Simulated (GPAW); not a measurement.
The Al K edge of atom 1 in Al4C3 (R-3m), with 1 C at 1.90 Å and 3 C at 2.17 Å (distorted tetrahedral, site symmetry 3m), was computed in 2 ways: full core hole (charged cell) and no core hole. Program and functional: GPAW, LDA, Gaussian full width 0.9 eV up to 4 eV, rising linearly to 3.5 eV at 25 eV; cells of 7 and 28 atoms (the run without a hole in the smaller).

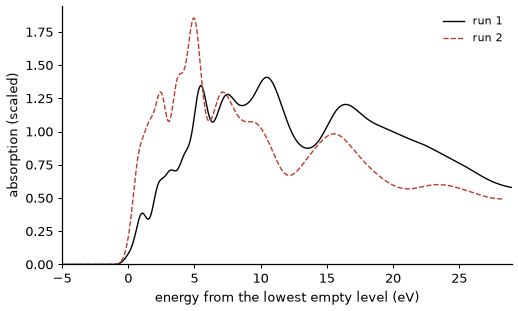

Each run is counted from its own lowest empty level or Fermi level and scaled to a mean of 1 over its first 20 eV.

The database entry behind the starting cell is an old determination (1934), so it need not match the best structure at ambient conditions.

Which run is which?

Run 1: no core hole (area from −2 to 6 eV 4.2, main maxima 1.1 eV (0.39), 5.5 eV (1.35), 7.5 eV (1.28), 10.5 eV (1.41) and 16.4 eV (1.20)). Run 2: full core hole (charged cell) (area from −2 to 6 eV 7.3, main maxima 2.4 eV (1.30), 5.0 eV (1.85), 7.2 eV (1.30) and 15.5 eV (0.98)). With each curve scaled to its own mean, the area from −2 to 6 eV with the hole is 7.3 against 4.2, and the centre of weight from −1 to 20 eV moves by -1.8 eV: the hole pulls the absorber's empty states down.

What the underlying runs cost (GPAW, LDA, Al4C3, cutoff 430 eV), all on 4 MPI ranks of Arm Neoverse V2, shared host:

| run | atoms | k-mesh | spectrum's k-mesh | empty bands | core hole | wall time |
| --- | --- | --- | --- | --- | --- | --- |
| SCF | 7 | 9×9×9 | – | – | – | 2.3 min |
| core-level spectrum | 7 | 9×9×9 | 6×6×6 | 51 | – | 4 min |
| core-level spectrum | 28 | 3×3×3 | 3×3×3 | 192 | FCH | 4.3 min |

[Hosts, paths, dates, database ids (printed as entryN), source tags and the programs' standing remarks are cut or masked in the printed files.]

[Lists of maxima count a maximum above −3 eV only where it reaches 4 % of the highest in the window and stands out from its surroundings by 2 % of it (1.5 % where it reaches 55 %); shoulders and weaker maxima are passed over, and of the rest the first, up to two pre-edge ones and the few strongest are named.]
